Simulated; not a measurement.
**C$_{2}$H$_{8}$OSi: geometry relaxation (part 1 of 2)**

System: C$_{2}$H$_{8}$OSi.
Method: RKS PBE0-D4/def2-TZVP.

The geometry is a transition state displaced along its imaginary mode. The reaction was set up to form O2–H5 and to break O2–C3 and C4–H5 (atoms counted from 1 in the order of the input); sticks are drawn by distance alone. Figures and captions count atoms from 1; the log counts them from 0 in places.

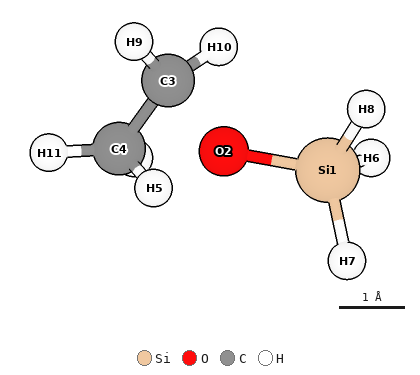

Fig. 1: The starting structure (ball-and-stick view, seen at a tilt; atoms are numbered from 1 in the order of the input).

### Input
```yaml
crystal:
  periodic: [false, false, false]
  atoms:
    - {symbol: Si, position_ang: [0.317268, 0.782032, 1.812087]}
    - {symbol: O, position_ang: [0.735080, 0.063018, 0.402083]}
    - {symbol: C, position_ang: [-0.188991, -1.024723, -0.614199]}
    - {symbol: C, position_ang: [-0.225430, -0.127306, -1.787244]}
    - {symbol: H, position_ang: [0.284528, 0.490126, -1.167849]}
    - {symbol: H, position_ang: [-1.155359, 1.039616, 1.860985]}
    - {symbol: H, position_ang: [1.001836, 2.105308, 2.004260]}
    - {symbol: H, position_ang: [0.675643, -0.107677, 2.934065]}
    - {symbol: H, position_ang: [0.494552, -1.878244, -0.639044]}
    - {symbol: H, position_ang: [-1.113284, -1.187317, -0.065160]}
    - {symbol: H, position_ang: [0.384674, -0.422909, -2.663343]}
    - {symbol: H, position_ang: [-1.210518, 0.268077, -2.076841]}
basis:
  gaussian: {orbitals: def2-TZVP}
hamiltonian: {xc: pbe0, dispersion: d4}
relax: {f_tol: 0.005, max_steps: 200}
```

Machine: 4 threads of Arm Neoverse V1, 23 GiB of memory available, shared host.

Launched with:
```bash
dft run in.yaml --threads 4 --pin off --events-out ev --progress --plain --max-ram 9574MiB
```

### What the program printed
```
Functional definition: PBE0
  name "PBE0"
  cite "Adamo & Barone, J. Chem. Phys. 110, 6158 (1999) doi:10.1063/1.478522"
  cite "Perdew, Burke & Ernzerhof, Phys. Rev. Lett. 77, 3865 (1996) doi:10.1103/PhysRevLett.77.3865"
  parent pbe
  parameter a = 0.25
  parameter kappa = 0.804
  parameter beta = 0.06672455060314922
  exchange = (1 - a)*pbe_x(kappa = kappa, mu = beta*pi^2/3) + a*exact_x
  correlation = pbe_c(beta = beta)
1131 factors; their error is unknown
mean field evaluation 1: about -12114.3032 eV, gradient 6.0e1 eV
mean field evaluation 2: about -12105.2017 eV, gradient 9.0e1 eV
mean field evaluation 4: about -12121.3600 eV, gradient 4.5e0 eV
mean field evaluation 8: about -12121.4259 eV, gradient 4.3e-1 eV
mean field evaluation 16: about -12121.4262 eV, gradient 1.6e-5 eV
mean field -12121.42617995 eV, -445.4541959153 hartree, gradient 1.6e-5 eV, S^2 0.000000; 0 other end points of the search recorded, 0 dependent functions left out
the calculation of the forces begins
reference -12121.42621355 eV, -445.4541971503 hartree; 21, 21 occupied and 157, 157 virtual orbitals, 1131 factors
relax step   1: F+E_penalty+E_count = -12121.59514148 eV  Δ(F+E_penalty+E_count) = +0.000e0 eV  max|allowed force component| = 3.928e0 eV/Å  Δτ_max = 0.0000 Å  (27 SCF iters, accepted)
these checks for a lower state are left out or cut short: starts, cluster_reference, orbital_swaps, neighbouring_geometries, increment
1131 factors; their error is unknown
mean field -12122.36480962 eV, -445.4886899195 hartree, gradient 2.3e-5 eV, S^2 0.000000; 0 other end points of the search recorded, 0 dependent functions left out
[... from here on the field's lines of each further geometry are left out, up to the last ...]
relax step   2: F+E_penalty+E_count = -12122.53308323 eV  Δ(F+E_penalty+E_count) = -9.379e-1 eV  max|allowed force component| = 2.157e0 eV/Å  Δτ_max = 0.1962 Å  (30 SCF iters, accepted)
relax step   3: F+E_penalty+E_count = -12123.15742584 eV  Δ(F+E_penalty+E_count) = -6.243e-1 eV  max|allowed force component| = 2.250e0 eV/Å  Δτ_max = 0.1941 Å  (34 SCF iters, accepted)
relax step   4: F+E_penalty+E_count = -12123.41941263 eV  Δ(F+E_penalty+E_count) = -2.620e-1 eV  max|allowed force component| = 7.142e-1 eV/Å  Δτ_max = 0.1948 Å  (30 SCF iters, accepted)
relax step   5: F+E_penalty+E_count = -12123.46267017 eV  Δ(F+E_penalty+E_count) = -4.326e-2 eV  max|allowed force component| = 5.644e-1 eV/Å  Δτ_max = 0.2000 Å  (29 SCF iters, accepted)
relax step   6: F+E_penalty+E_count = -12123.48230297 eV  Δ(F+E_penalty+E_count) = -1.963e-2 eV  max|allowed force component| = 1.880e-1 eV/Å  Δτ_max = 0.0416 Å  (29 SCF iters, accepted)
relax step   7: F+E_penalty+E_count = -12123.49171543 eV  Δ(F+E_penalty+E_count) = -9.412e-3 eV  max|allowed force component| = 9.382e-2 eV/Å  Δτ_max = 0.1108 Å  (30 SCF iters, accepted)
relax step   8: F+E_penalty+E_count = -12123.49765006 eV  Δ(F+E_penalty+E_count) = -5.935e-3 eV  max|allowed force component| = 2.519e-1 eV/Å  Δτ_max = 0.1936 Å  (35 SCF iters, accepted)
relax step   9: F+E_penalty+E_count = -12123.50557936 eV  Δ(F+E_penalty+E_count) = -7.929e-3 eV  max|allowed force component| = 2.079e-1 eV/Å  Δτ_max = 0.0257 Å  (29 SCF iters, accepted)
relax step  10: F+E_penalty+E_count = -12123.52534589 eV  Δ(F+E_penalty+E_count) = -1.977e-2 eV  max|allowed force component| = 1.264e-1 eV/Å  Δτ_max = 0.2000 Å  (29 SCF iters, accepted)
relax step  11: F+E_penalty+E_count = -12123.53945458 eV  Δ(F+E_penalty+E_count) = -1.411e-2 eV  max|allowed force component| = 1.342e-1 eV/Å  Δτ_max = 0.0940 Å  (29 SCF iters, accepted)
relax step  12: F+E_penalty+E_count = -12123.56717351 eV  Δ(F+E_penalty+E_count) = -2.772e-2 eV  max|allowed force component| = 5.238e-1 eV/Å  Δτ_max = 0.1951 Å  (29 SCF iters, accepted)
relax step  13: F+E_penalty+E_count = -12123.59439471 eV  Δ(F+E_penalty+E_count) = -2.722e-2 eV  max|allowed force component| = 7.225e-1 eV/Å  Δτ_max = 0.1958 Å  (29 SCF iters, accepted)
relax step  14: F+E_penalty+E_count = -12123.65978580 eV  Δ(F+E_penalty+E_count) = -6.539e-2 eV  max|allowed force component| = 7.919e-2 eV/Å  Δτ_max = 0.2000 Å  (29 SCF iters, accepted)
relax step  15: F+E_penalty+E_count = -12123.66862210 eV  Δ(F+E_penalty+E_count) = -8.836e-3 eV  max|allowed force component| = 3.695e-2 eV/Å  Δτ_max = 0.1220 Å  (29 SCF iters, accepted)
relax step  16: F+E_penalty+E_count = -12123.66565728 eV  Δ(F+E_penalty+E_count) = +2.965e-3 eV  max|allowed force component| = 2.350e-1 eV/Å  Δτ_max = 0.1555 Å  (28 SCF iters, rejected (line search))
relax step  17: F+E_penalty+E_count = -12123.65692927 eV  Δ(F+E_penalty+E_count) = +1.169e-2 eV  max|allowed force component| = 3.683e-1 eV/Å  Δτ_max = 0.0777 Å  (28 SCF iters, rejected (line search))
relax step  18: F+E_penalty+E_count = -12123.67031375 eV  Δ(F+E_penalty+E_count) = -1.692e-3 eV  max|allowed force component| = 1.074e-2 eV/Å  Δτ_max = 0.0389 Å  (29 SCF iters, accepted)
relax step  19: F+E_penalty+E_count = -12123.67105901 eV  Δ(F+E_penalty+E_count) = -7.453e-4 eV  max|allowed force component| = 9.016e-2 eV/Å  Δτ_max = 0.0979 Å  (29 SCF iters, accepted)
relax step  20: F+E_penalty+E_count = -12123.67192746 eV  Δ(F+E_penalty+E_count) = -8.685e-4 eV  max|allowed force component| = 4.399e-2 eV/Å  Δτ_max = 0.0246 Å  (29 SCF iters, accepted)
relax step  21: F+E_penalty+E_count = -12123.67241624 eV  Δ(F+E_penalty+E_count) = -4.888e-4 eV  max|allowed force component| = 1.104e-2 eV/Å  Δτ_max = 0.0267 Å  (30 SCF iters, accepted)
relax step  22: F+E_penalty+E_count = -12123.67273877 eV  Δ(F+E_penalty+E_count) = -3.225e-4 eV  max|allowed force component| = 1.468e-2 eV/Å  Δτ_max = 0.0398 Å  (29 SCF iters, accepted)
relax step  23: F+E_penalty+E_count = -12123.67265658 eV  Δ(F+E_penalty+E_count) = +8.219e-5 eV  max|allowed force component| = 4.856e-2 eV/Å  Δτ_max = 0.0884 Å  (29 SCF iters, rejected (line search))
relax step  24: F+E_penalty+E_count = -12123.67300296 eV  Δ(F+E_penalty+E_count) = -2.642e-4 eV  max|allowed force component| = 1.616e-2 eV/Å  Δτ_max = 0.0433 Å  (29 SCF iters, accepted)
relax step  25: F+E_penalty+E_count = -12123.67301441 eV  Δ(F+E_penalty+E_count) = -1.145e-5 eV  max|allowed force component| = 2.066e-2 eV/Å  Δτ_max = 0.0453 Å  (29 SCF iters, accepted)
relax step  26: F+E_penalty+E_count = -12123.67309050 eV  Δ(F+E_penalty+E_count) = -7.610e-5 eV  max|allowed force component| = 1.415e-2 eV/Å  Δτ_max = 0.0177 Å  (30 SCF iters, accepted)
relax step  27: F+E_penalty+E_count = -12123.67311378 eV  Δ(F+E_penalty+E_count) = -2.328e-5 eV  max|allowed force component| = 1.009e-2 eV/Å  Δτ_max = 0.0031 Å  (30 SCF iters, accepted)
relax step  28: F+E_penalty+E_count = -12123.67312556 eV  Δ(F+E_penalty+E_count) = -1.178e-5 eV  max|allowed force component| = 6.716e-4 eV/Å  Δτ_max = 0.0025 Å  (30 SCF iters, accepted)
the calculation of the forces begins
reference -12123.50647971 eV, -445.5306455214 hartree; 21, 21 occupied and 157, 157 virtual orbitals, 1131 factors
relax step  29: F+E_penalty+E_count = -12123.67312803 eV  Δ(F+E_penalty+E_count) = -2.469e-6 eV  max|allowed force component| = 7.064e-4 eV/Å  Δτ_max = 0.0053 Å  (31 SCF iters, accepted)
1131 factors; their error is unknown
mean field evaluation 224: about -12123.1215 eV, gradient 1.4e1 eV
```

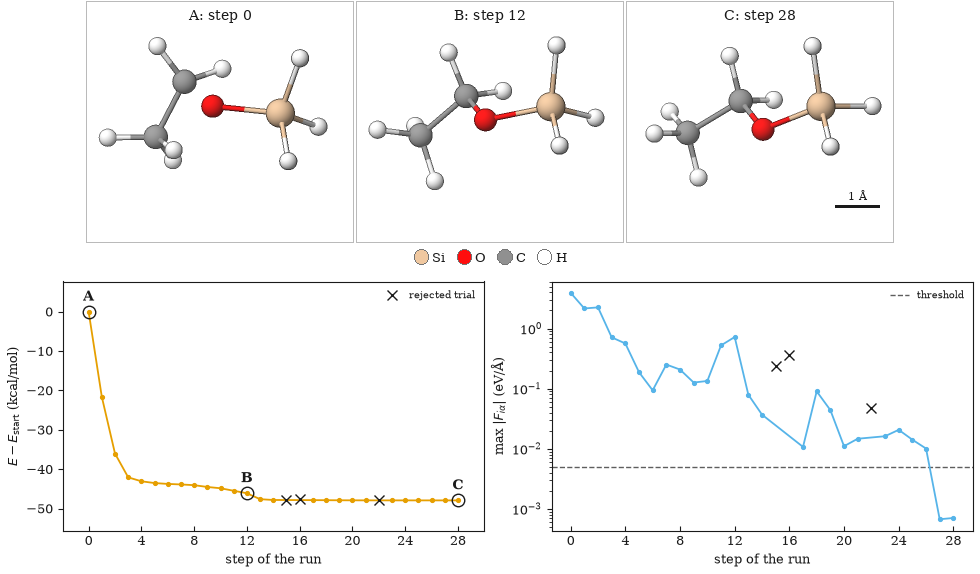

Fig. 2: Frames of the relaxation (ball-and-stick view, seen at a tilt) above the curves, on which the letters mark them (the first geometry is step 0 here and step 1 in the log).

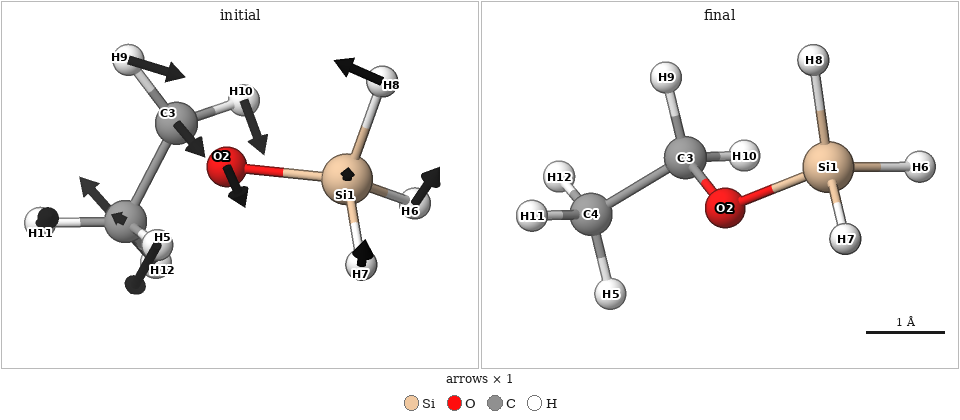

Fig. 3: Before (left) and after (right) the relaxation, at one scale (ball-and-stick view, seen at a tilt). The black arrows give the displacements, at true length. Over 28 geometry steps the energy falls by 47.9 kcal/mol. The largest force component goes from 3.9 to 0.00071 eV/Å. The line search rejected the trial steps at points 15, 16, 22 (counted from 0) and went back. The largest move after the best rigid fit is that of H12, 1.50 Å. Largest moves by element: H 1.50 Å, O 0.63 Å, C 0.60 Å, Si 0.17 Å. Among the contacts that change: O2–C3 1.752 → 1.415 Å, C4–H5 1.012 → 1.092 Å, C3–C4 1.477 → 1.508 Å, Si1–H7 1.502 → 1.481 Å. Among the angles that change: C3–C4–H5 82.7° → 110.5°, H9–C3–H10 115.2° → 107.3°, C4–C3–H9 118.1° → 110.3°. (Atoms are counted from 1 in the order of the input.)

```
mean field -12123.50644498 eV, -445.5306442451 hartree, gradient 1.7e-5 eV, S^2 0.000000; 1 other end points of the search recorded, 0 dependent functions left out
the calculation of the forces begins
reference -12123.50647971 eV, -445.5306455214 hartree; 21, 21 occupied and 157, 157 virtual orbitals, 1131 factors
Total energy: -12123.67316276 eV, -445.5367710105 hartree
Atom 0 at     0.408390     0.603882     1.929237 Å, force    -0.000409     0.000331    -0.000586 eV/Å
Atom 1 at     0.430421     0.510823     0.290401 Å, force     0.000170    -0.000039    -0.000114 eV/Å
Atom 2 at    -0.347156    -0.427956    -0.428923 Å, force     0.000148     0.000706     0.000068 eV/Å
Atom 3 at    -0.101682    -0.251385    -1.905992 Å, force    -0.000188    -0.000663    -0.000618 eV/Å
Atom 4 at    -0.377370     0.756683    -2.221443 Å, force     0.000022    -0.000026     0.000129 eV/Å
Atom 5 at    -0.963290     0.905638     2.428006 Å, force    -0.000645     0.000093     0.000405 eV/Å
Atom 6 at     1.340367     1.692293     2.302852 Å, force     0.000192    -0.000412     0.000136 eV/Å
Atom 7 at     0.844857    -0.682492     2.542516 Å, force     0.000656    -0.000109     0.000467 eV/Å
Atom 8 at    -0.081695    -1.447681    -0.118476 Å, force     0.000060    -0.000173    -0.000048 eV/Å
Atom 9 at    -1.411851    -0.283306    -0.200439 Å, force    -0.000250     0.000075     0.000208 eV/Å
```

The PBE0-D4/def2-TZVP run behind this (12 atoms in its input) took 73 s on 4 threads of Arm Neoverse V1. The machine was shared with other jobs. The program was a development build.
